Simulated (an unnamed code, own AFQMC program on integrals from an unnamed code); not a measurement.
# WB (quartet): quantum Monte Carlo beside coupled cluster at distance W1–B2 = 1.809 Å, def2-SVP

Aim: compute WB (quartet) with auxiliary-field quantum Monte Carlo on the same integrals as coupled cluster, and set the energies side by side.

The runs use the unnamed code, Gaussian basis, and an in-house AFQMC program on its integrals; all values are calculated; def2-SVP, frozen cores.

To be run: PBE (unrestricted); r2SCAN (unrestricted); PBE0 (unrestricted); B3LYP (unrestricted); wB97M-V (unrestricted); B2PLYP (unrestricted); CCSD(T) on UHF; CCSDT(Q) on UHF; Phaseless AFQMC, CISD trial on UHF; Phaseless AFQMC, single-determinant trial on UHF.

1 further run of the same task is left out (it didn't finish).

## 1. The geometry

The geometry derives from a PBE0/def2-TZVP stationary point (not a proven minimum). One bond is set to the value named and the two fragments are kept rigid. No spin-orbit coupling is included. Elements past krypton take def2 core potentials.

2 atoms, charge 0, spin multiplicity 4.

Atoms are counted from 1 here; the program's logs count them from 0.

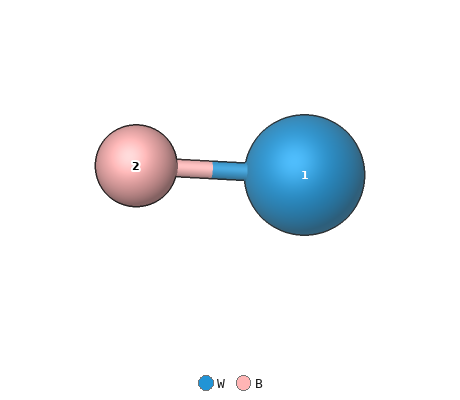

The structure; tungsten blue, boron pink; atoms are numbered from 1 in the order of the file.

## 2. PBE (unrestricted)

Input file in.yaml:

```yaml
crystal:
  periodic: [false, false, false]
  atoms:
    - {symbol: W, position_ang: [0.000000, 0.000000, 0.000000]}
    - {symbol: B, position_ang: [0.000000, 0.000000, 1.809000]}
basis:
  gaussian: {orbitals: def2-SVP}
magnetization: {spin_polarized: true, initial_magnetization: 3}
hamiltonian: {xc: {name: PBE}}
output: {orbitals: {seedname: orbitals}}
```

Command:

```
dft run in.yaml --threads 1 --pin off --events-out ev --progress --plain --max-ram 1382MiB
```

Standard output:

```text
Functional definition: PBE
  name "PBE"
  cite "Perdew, Burke & Ernzerhof, Phys. Rev. Lett. 77, 3865 (1996) doi:10.1103/PhysRevLett.77.3865"
  parent pbe
  parameter kappa = 0.804
  parameter beta = 0.06672455060314922
  exchange = pbe_x(kappa = kappa, mu = beta*pi^2/3)
  correlation = pbe_c(beta = beta)
461 factors; their error is unknown
mean field evaluation 1: about -2487.2178 eV, gradient 3.1e1 eV
mean field evaluation 2: about -2450.2064 eV, gradient 7.3e1 eV
mean field evaluation 4: about -2479.1552 eV, gradient 4.6e1 eV
mean field evaluation 8: about -2494.0306 eV, gradient 9.9e-2 eV
mean field evaluation 16: about -2494.0016 eV, gradient 3.3e-4 eV
mean field evaluation 32: about -2493.1652 eV, gradient 4.1e0 eV
mean field evaluation 64: about -2493.5541 eV, gradient 7.2e-1 eV
mean field evaluation 96: about -2491.9642 eV, gradient 8.6e0 eV
mean field evaluation 128: about -2493.5250 eV, gradient 3.0e0 eV
mean field evaluation 160: about -2493.1296 eV, gradient 2.2e0 eV
mean field -2494.00157836 eV, -91.6528675096 hartree, gradient 1.3e-6 eV, S^2 3.767345; 10 other end points of the search recorded, 0 dependent functions left out
reference -2494.00161118 eV, -91.6528687157 hartree; 11, 8 occupied and 35, 38 virtual orbitals, 461 factors
Total energy: -2494.00161118 eV, -91.6528687157 hartree
```

Wall time 11 s (1 thread of Intel Xeon Platinum 8488C (Sapphire Rapids), shared host).

From the report: ⟨S²⟩ of the determinant 3.767 (pure quartet: 3.75).

## 3. r2SCAN (unrestricted)

in.yaml: that of step 2 with these lines changed.

```diff
@@ -8,3 +8,2 @@
 magnetization: {spin_polarized: true, initial_magnetization: 3}
-hamiltonian: {xc: {name: PBE}}
-output: {orbitals: {seedname: orbitals}}
+hamiltonian: {xc: {name: r2SCAN}}
```

Same command.

Standard output (excerpt; [...] marks lines left out):

```text
Functional definition: r2SCAN
  name "r2SCAN"
  cite "Furness, Kaplan, Ning, Perdew & Sun, J. Phys. Chem. Lett. 11, 8208 (2020) doi:10.1021/acs.jpclett.0c02405"
  cite "Furness, Kaplan, Ning, Perdew & Sun, J. Phys. Chem. Lett. 11, 9248 (2020) doi:10.1021/acs.jpclett.0c03077"
  parent r2scan
[...]
461 factors; their error is unknown
[...]
mean field -2494.51937284 eV, -91.6718961060 hartree, gradient 7.1e-6 eV, S^2 3.833438; 22 other end points of the search recorded, 0 dependent functions left out
reference -2494.51938953 eV, -91.6718967194 hartree; 11, 8 occupied and 35, 38 virtual orbitals, 461 factors
Total energy: -2494.51938953 eV, -91.6718967194 hartree
```

Run time: 51 s. Hardware: 1 thread of Intel Xeon Platinum 8488C (Sapphire Rapids), shared host.

From the report: ⟨S²⟩ of the determinant 3.833 (pure quartet: 3.75).

## 4. PBE0 (unrestricted)

in.yaml: that of step 3 with these lines changed.

```diff
@@ -8,2 +8,3 @@
 magnetization: {spin_polarized: true, initial_magnetization: 3}
-hamiltonian: {xc: {name: r2SCAN}}
+hamiltonian: {xc: {name: PBE0}}
+output: {orbitals: {seedname: orbitals}}
```

The command is unchanged.

Standard output (excerpt; [...] marks lines left out):

```text
Functional definition: PBE0
  name "PBE0"
  cite "Adamo & Barone, J. Chem. Phys. 110, 6158 (1999) doi:10.1063/1.478522"
  cite "Perdew, Burke & Ernzerhof, Phys. Rev. Lett. 77, 3865 (1996) doi:10.1103/PhysRevLett.77.3865"
  parent pbe
[...]
463 factors; integrals over basis functions are off by at most 7.1e-4 eV
[...]
mean field -2492.63823455 eV, -91.6027655488 hartree, gradient 1.0e-5 eV, S^2 3.787243; 3 other end points of the search recorded, 0 dependent functions left out
reference -2492.63825855 eV, -91.6027664308 hartree; 11, 8 occupied and 35, 38 virtual orbitals, 463 factors
Total energy: -2492.63825855 eV, -91.6027664308 hartree
```

Run time: 2.5 s. Hardware: 1 thread of Intel Xeon Platinum 8488C (Sapphire Rapids), shared host.

From the report: ⟨S²⟩ of the determinant 3.787 (pure quartet: 3.75).

## 5. B3LYP (unrestricted)

in.yaml: that of step 4 with these lines changed.

```diff
@@ -8,3 +8,2 @@
 magnetization: {spin_polarized: true, initial_magnetization: 3}
-hamiltonian: {xc: {name: PBE0}}
-output: {orbitals: {seedname: orbitals}}
+hamiltonian: {xc: {name: B3LYP}}
```

Same command.

Standard output (excerpt; [...] marks lines left out):

```text
Functional definition: B3LYP
  name "B3LYP"
  cite "Stephens, Devlin, Chabalowski & Frisch, J. Phys. Chem. 98, 11623 (1994) doi:10.1021/j100096a001"
  cite "Becke, Phys. Rev. A 38, 3098 (1988) doi:10.1103/PhysRevA.38.3098"
  cite "Lee, Yang & Parr, Phys. Rev. B 37, 785 (1988) doi:10.1103/PhysRevB.37.785"
  cite "Vosko, Wilk & Nusair, Can. J. Phys. 58, 1200 (1980) doi:10.1139/p80-159"
[...]
463 factors; integrals over basis functions are off by at most 7.1e-4 eV
[...]
mean field -2494.64726675 eV, -91.6765961203 hartree, gradient 5.5e-6 eV, S^2 3.771395; 2 other end points of the search recorded, 0 dependent functions left out
reference -2494.64744259 eV, -91.6766025823 hartree; 11, 8 occupied and 35, 38 virtual orbitals, 463 factors
Total energy: -2494.64744259 eV, -91.6766025823 hartree
```

It took 2.9 s on 1 thread of Intel Xeon Platinum 8488C (Sapphire Rapids), shared host.

From the report: ⟨S²⟩ of the determinant 3.771 (pure quartet: 3.75).

## 6. wB97M-V (unrestricted)

in.yaml: that of step 5 with these lines changed.

```diff
@@ -8,2 +8,3 @@
 magnetization: {spin_polarized: true, initial_magnetization: 3}
-hamiltonian: {xc: {name: B3LYP}}
+hamiltonian: {xc: {name: wB97M-V}}
+output: {orbitals: {seedname: orbitals}}
```

Same command.

Standard output (excerpt; [...] marks lines left out):

```text
Functional definition: wB97M-V
  name "wB97M-V"
  cite "Mardirossian & Head-Gordon, J. Chem. Phys. 144, 214110 (2016) doi:10.1063/1.4952647"
  cite "Becke, J. Chem. Phys. 107, 8554 (1997) doi:10.1063/1.475007"
  cite "Vydrov & Van Voorhis, J. Chem. Phys. 133, 244103 (2010) doi:10.1063/1.3521275"
  # Of w^i u^j: cxij and so on, Table III.
[...]
  gx(w, u) = 1 - cx + cx01*u + cx10*w
  gss(w, u) = css00 + css04*u^4 + css10*w + css20*w^2 + css43*w^4*u^3
  gos(w, u) = cos00 + cos10*w + (cos20 + cos21*u)*w^2 + (cos60 + cos61*u)*w^6
[...]
      + integral(e_c_pw_mod_opposite_spin*gos(b97_w_opposite, b97_u_opposite)) + vv10(b, c)
463 factors; integrals over basis functions are off by at most 7.1e-4 eV
121 factors; integrals over basis functions are off by at most 8.0e-4 eV
[...]
mean field -2490.63212238 eV, -91.5290422863 hartree, gradient 1.8e-5 eV, S^2 3.774524; 2 other end points of the search recorded, 0 dependent functions left out
reference -2490.63215592 eV, -91.5290435191 hartree; 11, 8 occupied and 35, 38 virtual orbitals, 463 factors
Total energy: -2490.63215592 eV, -91.5290435191 hartree
```

It took 8.5 s on 1 thread of Intel Xeon Platinum 8488C (Sapphire Rapids), shared host; peak memory 0.25 GiB.

From the report: ⟨S²⟩ of the determinant 3.775 (pure quartet: 3.75).

## 7. B2PLYP (unrestricted)

in.yaml: that of step 6 with these lines changed.

```diff
@@ -8,3 +8,3 @@
 magnetization: {spin_polarized: true, initial_magnetization: 3}
-hamiltonian: {xc: {name: wB97M-V}}
-output: {orbitals: {seedname: orbitals}}
+hamiltonian: {xc: {name: B2PLYP}}
+correlation: {electrons: outside_noble_gas}
```

Same command.

Standard output (excerpt; [...] marks lines left out):

```text
Functional definition: B2PLYP
  name "B2PLYP"
  cite "Grimme, J. Chem. Phys. 124, 034108 (2006) doi:10.1063/1.2148954"
  cite "Becke, Phys. Rev. A 38, 3098 (1988) doi:10.1103/PhysRevA.38.3098"
  cite "Lee, Yang & Parr, Phys. Rev. B 37, 785 (1988) doi:10.1103/PhysRevB.37.785"
[...]
463 factors; integrals over basis functions are off by at most 7.1e-4 eV
[...]
mean field -2485.50779678 eV, -91.3407267941 hartree, gradient 3.7e-6 eV, S^2 3.842058; 6 other end points of the search recorded, 0 dependent functions left out
5 core orbitals not correlated: weight in the atoms' cores, before any rotation towards them, 0.998 or more for the frozen orbitals, at most 0.001 for the correlated occupied ones
reference -2485.50790690 eV, -91.3407308407 hartree; 6, 3 occupied and 35, 38 virtual orbitals, 463 factors
second order -7.59324173 eV of doubles, -0.00000000 eV of singles
Total energy: -2487.55808216 eV, -91.4160733920 hartree
```

It took 4.9 s on 1 thread of Intel Xeon Platinum 8488C (Sapphire Rapids), shared host.

From the report: ⟨S²⟩ of the determinant 3.842 (pure quartet: 3.75).

## 8. CCSD(T) on UHF

in.yaml: that of step 7 with these lines changed.

```diff
@@ -8,3 +8,2 @@
 magnetization: {spin_polarized: true, initial_magnetization: 3}
-hamiltonian: {xc: {name: B2PLYP}}
-correlation: {electrons: outside_noble_gas}
+correlation: {method: ccsd_t, electrons: outside_noble_gas, hamiltonian_folder: ham}
```

Launched as before.

Standard output (excerpt; [...] marks lines left out):

```text
Functional definition: HF
  name "HF"
  cite "Fock, Z. Phys. 61, 126 (1930) doi:10.1007/BF01340294"
  parent pbe
[...]
463 factors; integrals over basis functions are off by at most 7.1e-4 eV
[...]
mean field -2471.74007814 eV, -90.8347724660 hartree, gradient 9.1e-6 eV, S^2 5.188683; 33 other end points of the search recorded, 0 dependent functions left out
determinant -2471.74007814 eV, -90.8347724660 hartree, with singles and doubles -2476.62280808 eV, -91.0142094819 hartree
determinant -2471.44511535 eV, -90.8239327834 hartree, with singles and doubles -2476.32689852 eV, -91.0033350060 hartree
determinant -2471.40437267 eV, -90.8224355176 hartree, with singles and doubles -2476.92408756 eV, -91.0252812984 hartree
determinant -2471.02092995 eV, -90.8083442575 hartree, with singles and doubles -2476.09536672 eV, -90.9948263694 hartree
[...]
determinant -2469.12987476 eV, -90.7388492613 hartree, with singles and doubles -2473.88691795 eV, -90.9136673738 hartree
determinant -2471.74007814 eV, -90.8347724660 hartree, with singles and doubles -2476.63869037 eV, -91.0147931452 hartree
determinant -2471.40437267 eV, -90.8224355176 hartree, with singles and doubles -2476.93728368 eV, -91.0257662468 hartree
determinant -2470.87027002 eV, -90.8028076073 hartree, with singles and doubles -2476.43342020 eV, -91.0072496054 hartree
[...]
5 core orbitals not correlated: weight in the atoms' cores, before any rotation towards them, 0.997 or more for the frozen orbitals, at most 0.003 for the correlated occupied ones
reference -2471.40437267 eV, -90.8224355176 hartree; 6, 3 occupied and 35, 38 virtual orbitals, 463 factors
second order -4.55005752 eV of doubles, -0.00000000 eV of singles
cycle   1  -5.53291005 eV  change    9.6e-7 eV  update   2.9e-6
perturbative correction -0.32160025 eV, -0.0118185911 hartree
Total energy: -2477.25888297 eV, -91.0375848027 hartree
```

Run time: 19 s. Hardware: 1 thread of Intel Xeon Platinum 8488C (Sapphire Rapids), shared host.

From the report: ⟨S²⟩ of the determinant 4.426 (pure quartet: 3.75); correlation -5.8545 eV; T1 0.097; largest double amplitude 0.08. The determinant is far from a pure spin state, so its energy mixes those of several spin states (harmless only where they are near-degenerate, as at dissociation).

This run also writes the integrals to the folder ham.

(Part 1 of 2 ends here.)
